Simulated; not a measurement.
# Single-point calculation of CuSn

The run: single-point calculation of CuSn (P6₃/mmc, 8 atoms in the cell). Method and program: DFT PBEsol, scalar-relativistic, plane waves, PAW, no spin polarisation.

The structure derives from an entry of the Crystallography Open Database. It belongs to a series of runs on one base structure; here: the relaxed cell repeated 2 times. Figures and captions count atoms from 1; the log counts them from 0 in places.

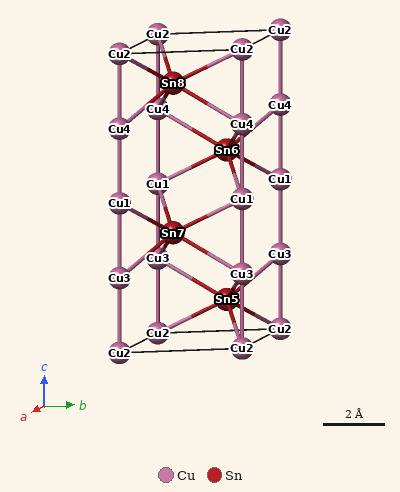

**Figure 1.** The input geometry (ball-and-stick view of the cell of the calculation, seen slightly off an axis; atoms are numbered from 1 in the order of the input). Near neighbours in the crystal (not all of them lie inside the picture): Cu has 2 Cu at 2.49 Å and 6 Sn at 2.68 Å; Sn has 6 Cu at 2.68 Å.

Input file
```yaml
crystal:
  lattice:
    - [4.1199822613, 0.0, 0.0]
    - [-2.0599911307, 3.5680093014, 0.0]
    - [0.0, 0.0, 9.9490081606]
  atoms:
    - { symbol: Cu, position: [0.0, 0.0, 0.5] }
    - { symbol: Cu, position: [0.0, 0.0, 0.0] }
    - { symbol: Cu, position: [0.0, 0.0, 0.25] }
    - { symbol: Cu, position: [0.0, 0.0, 0.75] }
    - { symbol: Sn, position: [0.3333333333, 0.6666666667, 0.125] }
    - { symbol: Sn, position: [0.3333333333, 0.6666666667, 0.625] }
    - { symbol: Sn, position: [0.6666666667, 0.3333333333, 0.375] }
    - { symbol: Sn, position: [0.6666666667, 0.3333333333, 0.875] }
basis:
  ecutwfc: 420
kpoints:
  mp_grid: { grid: [12, 12, 4] }
hamiltonian:
  xc: pbesol
scf:
  occupations: { method: gaussian, width: 0.15 }
output:
  forces: true
  stress: true
  eigenvalues: true
```

Hardware: 2 threads of Intel Xeon @ 2.50GHz (Skylake/Cascade Lake), 32 GiB of memory available, shared host.

Run as:
```bash
dft run input.yaml --threads 2 --pin off --max-ram 5120MiB --backend cpu --events-out ev --progress --plain --runs-dir out
```

Log
```
Engine: dft, x86_64-unknown-linux-gnu
Pseudopotentials: kind: paw
Pseudopotential: Cu, paw, valence charge 19, recommended cutoff 420 eV (normal), Cu.paw
Pseudopotential: Sn, paw, valence charge 14, recommended cutoff 420 eV (normal), Sn.paw
Functional definition: PBEsol
  exchange = pbesol_x
  correlation = pbesol_c
Crystal: 8 atoms, lattice volume = 146.252 Å³
Basis set: ecut = 420 eV, 2817 PW (Γ), exchange–correlation on 60×60×144 points (8 copies of the dense FFT grid, shifted against one another)
Bands: 80, of which v1, the nominal top of the filled ones, is band 66 counted from 1 (65 counted from 0)
Symmetry: 48 space group operations
Space group: P63/mmc (ITA 194), of the structure as read, at distance tolerance 5.3e-5 Å
k-points: 57 of 576
Non-local potential: Cu, projectors of the file, l = 0: 3, l = 1: 2, l = 2: 3, l = 3: 1
Non-local potential: Sn, projectors of the file, l = 0: 2, l = 1: 2, l = 2: 2, l = 3: 2
PAW form: soft (Blöchl's): semilocal exchange-correlation on the pseudo side does not see the compensation charge
PAW frozen core: Cu, regenerated for the run's functional, and the local potential with it (the file was generated under x = pbe(κ = 0.804, μ = 0.2195149727645171), c = pbe(β = 0.06672455060314922))
PAW frozen core: Sn, regenerated for the run's functional, and the local potential with it (the file was generated under x = pbe(κ = 0.804, μ = 0.2195149727645171), c = pbe(β = 0.06672455060314922))
PAW one-centre angular grid: Cu, 590 points (default); XC on 64 Gauss nodes
PAW one-centre angular grid: Sn, 590 points (default); XC on 64 Gauss nodes
Initial density: superposition of atomic densities (neutral atoms: chi_scale 0, normalization atom), corrected by the library's trained network
Initial wavefunctions: pseudopotential atomic-orbital guess
Functional: x = pbesol(κ = 0.804, μ = 0.12345679012345678), c = pbesol(β = 0.046)
SCF iter   1: F=—  HF=-50154.664014 eV  |F-HF|=—  |Δ(HF+E_count)|=         —  Δρ=1.09e-2  dr2=1.03e-1  ethr=1.77e-3  ⟨swp⟩=6.1  Hψ=17320  notcnv=0  defer=90
preconditioner: auto → LDOS  [metal: Δε(μ)=0.029 eV  Ē_g=15.445 eV  σ=0.150 eV  W_gap=0.11  n_scr=50 (ndim 8)  ℏωp=30.7 eV  f_vac=0.011  D(μ)=2.80/eV (n_scr^D=10)  β→1.0]
SCF iter   2: F=—  HF=-50154.751152 eV  |F-HF|=—  |Δ(HF+E_count)|=   8.71e-2  Δρ=2.34e-2  dr2=4.50e-1  ethr=7.78e-5  ⟨swp⟩=2.0  Hψ=9400  notcnv=0  defer=401
preconditioner: auto → Kerker (q_TF=auto, 2.682 Å⁻¹)  [metal: Δε(μ)=0.027 eV  Ē_g=15.618 eV  σ=0.150 eV  W_gap=0.10  n_scr=50 (ndim 8)  ℏωp=30.7 eV  f_vac=0.008  D(μ)=2.81/eV (n_scr^D=10)  β→0.5]
SCF iter   3: F=—  HF=-50154.642373 eV  |F-HF|=—  |Δ(HF+E_count)|=   1.09e-1  Δρ=1.38e-3  dr2=2.18e-3  ethr=7.78e-5  ⟨swp⟩=2.1  Hψ=8314  notcnv=0  defer=401
SCF iter   4: F=—  HF=-50154.642232 eV  |F-HF|=—  |Δ(HF+E_count)|=   1.40e-4  Δρ=2.81e-4  dr2=2.51e-4  ethr=1.65e-6  ⟨swp⟩=2.6  Hψ=7754  notcnv=0  defer=98
SCF iter   5: F=—  HF=-50154.642203 eV  |F-HF|=—  |Δ(HF+E_count)|=   2.94e-5  Δρ=8.96e-5  dr2=1.41e-5  ethr=1.90e-7  ⟨swp⟩=2.0  Hψ=5855  notcnv=0  defer=98
SCF iter   6: F=—  HF=-50154.642179 eV  |F-HF|=—  |Δ(HF+E_count)|=   2.44e-5  Δρ=8.09e-5  dr2=6.63e-6  ethr=1.07e-8  ⟨swp⟩=2.0  Hψ=7909  notcnv=0  defer=98
SCF iter   7: F=—  HF=-50154.642177 eV  |F-HF|=—  |Δ(HF+E_count)|=   1.43e-6  Δρ=1.37e-5  dr2=2.91e-7  ethr=5.02e-9  ⟨swp⟩=2.0  Hψ=5828  notcnv=0  defer=98
SCF iter   8: F=-50154.642177 eV  HF=-50154.642177 eV  |F-HF|=6.29e-9  |Δ(HF+E_count)|=   2.87e-8  Δρ=2.96e-6  dr2=1.89e-8  ethr=7.58e-11  ⟨swp⟩=10.2  Hψ=20079  notcnv=0
SCF 1 converged in 8 iterations: F = -50154.642177 eV  dr2 = 1.89e-8
  greatest PAW one-centre occupation: 1.000 electrons in one spin orbital (limit 2), on the Cu atom at site 1 (counted from 0), in its partial waves of l = 0
SCF converged after 8 iterations
Free energy (F): -50154.642177 eV
Harris-Foulkes:  -50154.642177 eV  (|F-HF|=6.29e-9)
Internal energy: -50154.610498 eV  (E = F + TS)
E sigma→0 (E₀):  -50154.626338 eV
Entropy (-TS):   -0.031679 eV (-3.960 meV/atom)
Fermi energy:    13.571313 eV
--- Per-component energies (eV) ---
  E_band       = -1901.106519
  E_kinetic    = 1954.798815
  E_local      = -23120.453086  (includes V_loc(G=0)·N_el)
  E_nonlocal   = 1444.416682
  E_hartree    = 10948.649488
  E_xc         = -1874.852124
  E_vxc        = -852.215996  (∫ρ·V_xc dr)
  E_paw        = -22770.939307  (= ΣΔE_a)
  E_vpaw       = -3224.958519  (= ΣTr[D̂ρ^β])
  E_aug_tail   = 0.001024  (compensation charges beyond the density's cutoff)
  E_ewald      = -16738.196159
  E_core_change = 1.964168  (= ΣΔE_core)
  E_smearing   = -0.031679  (= −TS)
  E_closure    = -0.000000  (closes the sum)
  Σ components = -50154.642177   (vs F -50154.642177, Δ=0.00e0)
--- Forces (eV/Å), atoms counted from 1 ---
  atom   1  Cu     0.00000000    -0.00000000     0.00000000
  atom   2  Cu     0.00000000    -0.00000000     0.00000000
  atom   3  Cu     0.00000000     0.00000000     0.00000000
  atom   4  Cu     0.00000000     0.00000000     0.00000000
  atom   5  Sn     0.00000000     0.00000000     0.00000000
  atom   6  Sn     0.00000000     0.00000000     0.00000000
  atom   7  Sn    -0.00000000    -0.00000000     0.00000000
  atom   8  Sn    -0.00000000    -0.00000000     0.00000000
  max |Σ_I F_I| component: 1.45e-18 eV/Å
--- Stress (GPa, compression-positive) ---
        0.032474      -0.000000       0.000000
       -0.000000       0.032474       0.000000
        0.000000       0.000000       0.049934
  P = ⅓ Tr σ = 0.0383 GPa (0.383 kbar)
--- Band table (eV; the first three rows and the last of 57) ---
  k-point 0: bands = ["-99.4191", "-99.4157", "-99.4157", "-99.4123", "-56.9539", "-56.9533", "-56.9533", "-56.9498", "-56.9498", "-56.9498", "-56.9498", "-56.9463", "-56.9463", "-56.9151", "-56.9151", "-56.8762", "-7.8551", "-7.8551", "-7.8373", "-7.8373", "-7.8373", "-7.8373", "-7.8225", "-7.7896", "-7.7896", "-7.7828", "-7.7828", "-7.7764", "-7.7764", "-7.7623", "-7.7383", "-7.7383", "-7.7383", "-7.7383", "-7.7357", "-7.7357", "2.2727", "3.8269", "3.8269", "7.8224", "8.3734", "9.0584", "9.1127", "9.1127", "9.6427", "9.6427", "9.6427", "9.6427", "9.6981", "9.6981", "9.8089", "9.8089", "10.0940", "10.0940", "10.0940", "10.0940", "10.1539", "10.1539", "10.7124", "10.7124", "12.2436", "14.6164", "14.6164", "15.5026", "15.5026", "15.8228", "15.8228", "15.8228", "15.8228", "15.8518", "15.8518", "16.9416", "17.5136", "18.2661", "18.2661", "18.9698", "18.9698", "18.9698", "18.9698", "19.5150"]
  k-point 1: bands = ["-99.4188", "-99.4170", "-99.4144", "-99.4126", "-56.9530", "-56.9530", "-56.9511", "-56.9511", "-56.9509", "-56.9484", "-56.9484", "-56.9466", "-56.9466", "-56.9299", "-56.9002", "-56.8791", "-7.8554", "-7.8554", "-7.8486", "-7.8486", "-7.8210", "-7.8210", "-7.8198", "-7.8016", "-7.7846", "-7.7846", "-7.7785", "-7.7778", "-7.7778", "-7.7642", "-7.7509", "-7.7509", "-7.7323", "-7.7323", "-7.7304", "-7.7304", "2.3708", "3.1514", "4.6820", "6.8421", "9.1176", "9.1511", "9.1511", "9.2492", "9.4340", "9.4340", "9.5355", "9.7264", "9.7264", "9.8515", "9.8515", "9.9340", "9.9340", "10.0025", "10.1202", "10.1202", "10.2804", "10.2804", "10.6458", "10.6458", "12.3978", "14.1801", "14.7376", "14.7376", "15.4729", "15.4729", "15.8803", "15.8803", "15.9690", "15.9690", "16.7295", "17.0732", "17.5359", "18.0006", "18.1554", "19.1223", "19.1984", "19.1984", "19.2211", "19.2211"]
  k-point 2: bands = ["-99.4181", "-99.4181", "-99.4133", "-99.4133", "-56.9522", "-56.9522", "-56.9522", "-56.9522", "-56.9473", "-56.9473", "-56.9473", "-56.9473", "-56.9425", "-56.9425", "-56.8876", "-56.8876", "-7.8543", "-7.8543", "-7.8543", "-7.8543", "-7.8123", "-7.8123", "-7.8020", "-7.8020", "-7.8020", "-7.8020", "-7.7697", "-7.7697", "-7.7655", "-7.7655", "-7.7655", "-7.7655", "-7.7287", "-7.7287", "-7.7287", "-7.7287", "2.6644", "2.6644", "5.6997", "5.6997", "9.2624", "9.2624", "9.2624", "9.2624", "9.2864", "9.2864", "9.8080", "9.8080", "9.8080", "9.8080", "9.9058", "9.9058", "10.0184", "10.0184", "10.0184", "10.0184", "10.4795", "10.4795", "10.4795", "10.4795", "13.0305", "13.0305", "15.0590", "15.0590", "15.0590", "15.0590", "15.9450", "15.9450", "15.9450", "15.9450", "17.4575", "17.4575", "17.4871", "17.4871", "18.3545", "18.3545", "19.7814", "19.7814", "19.7814", "19.7814"]
  k-point 56: bands = ["-99.4181", "-99.4181", "-99.4133", "-99.4133", "-56.9523", "-56.9523", "-56.9523", "-56.9523", "-56.9474", "-56.9474", "-56.9474", "-56.9474", "-56.9425", "-56.9425", "-56.8876", "-56.8876", "-7.8703", "-7.8703", "-7.8204", "-7.8204", "-7.8204", "-7.8204", "-7.7887", "-7.7887", "-7.7819", "-7.7819", "-7.7819", "-7.7819", "-7.7481", "-7.7481", "-7.7414", "-7.7414", "-7.7414", "-7.7414", "-7.7370", "-7.7370", "5.8630", "5.8630", "5.8630", "5.8630", "7.5395", "7.5395", "8.8909", "8.8909", "8.8909", "8.8909", "9.6761", "9.6761", "9.8867", "9.8867", "9.8867", "9.8867", "10.1771", "10.1771", "10.1771", "10.1771", "10.4509", "10.4509", "10.7034", "10.7034", "10.7034", "10.7034", "10.9093", "10.9093", "11.8616", "11.8616", "11.8616", "11.8616", "17.0358", "17.0358", "17.0358", "17.0358", "18.4500", "18.4500", "20.6069", "20.6069", "21.4081", "21.4081", "21.4081", "21.4081"]
```

Key numbers

- outcome: converged
- space group (tolerance 0.01 Å): P6₃/mmc (194)
- electrons treated: 132
- free energy: −50154.6422 eV
- Fermi energy: 13.571 eV
- gap on the k-point mesh: none (metallic)
- pressure: 0.04 GPa
- largest force (length of the vector): under 0.001 eV/Å
- wall time: 17 s (CPU time 34 s)
- peak memory: 0.83 GiB
